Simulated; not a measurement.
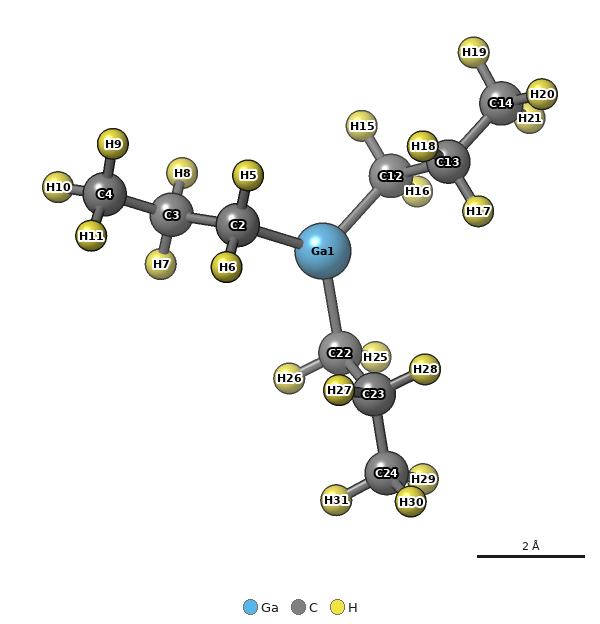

Figure 1. The structure as given in the input (ball-and-stick view, seen at a tilt; atoms are numbered from 1 in the order of the input). Sticks mark near contacts.

**Run report: C9H21Ga, single-point calculation**

The run: single-point calculation of C9H21Ga (Ga(nPr)3). Method and program: RKS PBE/aug-cc-pVDZ.

Some settings of this run were made unusual or wrong on purpose. The geometry comes from this level: r2SCAN-D4/def2-SVP.

## Log
```
Functional definition: PBE
  name "PBE"
  cite "Perdew, Burke & Ernzerhof, Phys. Rev. Lett. 77, 3865 (1996) doi:10.1103/PhysRevLett.77.3865"
  parent pbe
  parameter kappa = 0.804
  parameter beta = 0.06672455060314922
  exchange = pbe_x(kappa = kappa, mu = beta*pi^2/3)
  correlation = pbe_c(beta = beta)
these checks for a lower state are left out or cut short: starts
3898 factors; their error is unknown
mean field evaluation 1: about -61978.6895 eV, gradient 1.4e2 eV
mean field evaluation 2: about -61774.2865 eV, gradient 2.8e2 eV
mean field evaluation 4: about -62030.6887 eV, gradient 2.6e1 eV
mean field evaluation 8: about -62032.2531 eV, gradient 5.9e-1 eV
mean field evaluation 16: about -61959.1739 eV, gradient 2.6e-1 eV
mean field -61959.17418421 eV, -2276.9576538330 hartree, gradient 8.6e-5 eV, S^2 0.000000; 0 other end points of the search recorded, 0 dependent functions left out
reference -61959.17423537 eV, -2276.9576557131 hartree; 53, 53 occupied and 379, 379 virtual orbitals, 3898 factors
Total energy: -61959.17423537 eV, -2276.9576557131 hartree
Checks for a lower state left out: starts
```

This output came from the following input.

## The input
```yaml
crystal:
  periodic: [false, false, false]
  atoms:
    - {symbol: Ga, position_ang: [-0.069769, 0.055602, 0.349106]}
    - {symbol: C, position_ang: [1.914850, 0.043282, 0.288640]}
    - {symbol: C, position_ang: [2.518309, -0.080199, 1.697175]}
    - {symbol: C, position_ang: [4.046512, -0.088500, 1.700783]}
    - {symbol: H, position_ang: [2.285711, 0.968419, -0.190413]}
    - {symbol: H, position_ang: [2.269852, -0.798475, -0.335142]}
    - {symbol: H, position_ang: [2.153014, -1.004038, 2.185589]}
    - {symbol: H, position_ang: [2.163871, 0.751486, 2.336387]}
    - {symbol: H, position_ang: [4.446080, 0.839246, 1.257993]}
    - {symbol: H, position_ang: [4.454529, -0.177976, 2.721304]}
    - {symbol: H, position_ang: [4.436780, -0.931487, 1.106192]}
    - {symbol: C, position_ang: [-1.047368, 1.782730, 0.351672]}
    - {symbol: C, position_ang: [-1.306782, 2.297403, -1.073722]}
    - {symbol: C, position_ang: [-2.048169, 3.633257, -1.109945]}
    - {symbol: H, position_ang: [-0.463826, 2.538481, 0.910237]}
    - {symbol: H, position_ang: [-2.010598, 1.672166, 0.882998]}
    - {symbol: H, position_ang: [-1.889178, 1.550040, -1.646328]}
    - {symbol: H, position_ang: [-0.348650, 2.404487, -1.617831]}
    - {symbol: H, position_ang: [-1.475087, 4.414478, -0.583005]}
    - {symbol: H, position_ang: [-2.222262, 3.980631, -2.141977]}
    - {symbol: H, position_ang: [-3.028578, 3.551762, -0.611439]}
    - {symbol: C, position_ang: [-1.053035, -1.668827, 0.347162]}
    - {symbol: C, position_ang: [-1.156763, -2.283070, -1.058140]}
    - {symbol: C, position_ang: [-1.892609, -3.622264, -1.081112]}
    - {symbol: H, position_ang: [-2.066782, -1.528420, 0.765021]}
    - {symbol: H, position_ang: [-0.535077, -2.382470, 1.015992]}
    - {symbol: H, position_ang: [-0.145239, -2.421096, -1.485728]}
    - {symbol: H, position_ang: [-1.672215, -1.581198, -1.741705]}
    - {symbol: H, position_ang: [-2.920576, -3.512333, -0.696915]}
    - {symbol: H, position_ang: [-1.956272, -4.040732, -2.099397]}
    - {symbol: H, position_ang: [-1.380673, -4.362405, -0.443452]}
basis:
  gaussian: {orbitals: aug-cc-pVDZ, final_grid: {core_spheres: 1, valence_spheres: 1, degree: 5}}
hamiltonian: {xc: {name: PBE}}
scf: {omitted_lower_state_checks: [starts]}
```

Launch command:
```bash
dft run in.yaml --threads 4 --pin off --events-out ev --progress --plain --max-ram 6963MiB
```

## Outcome

| quantity | value |
| --- | --- |
| outcome | converged |
| total energy | −61959.1742 eV |
| SCF solution under orbital rotations | stable |
| hardware | 4 threads of Arm Neoverse V2, 23 GiB of memory available, shared host |
| wall time | 34 s (CPU time 2.1 min) |
| peak memory | 4 GiB |

## Diagnosis

This input holds a deliberate fault: grid. The program still converged, but the numbers can't be taken as results for the intended system.
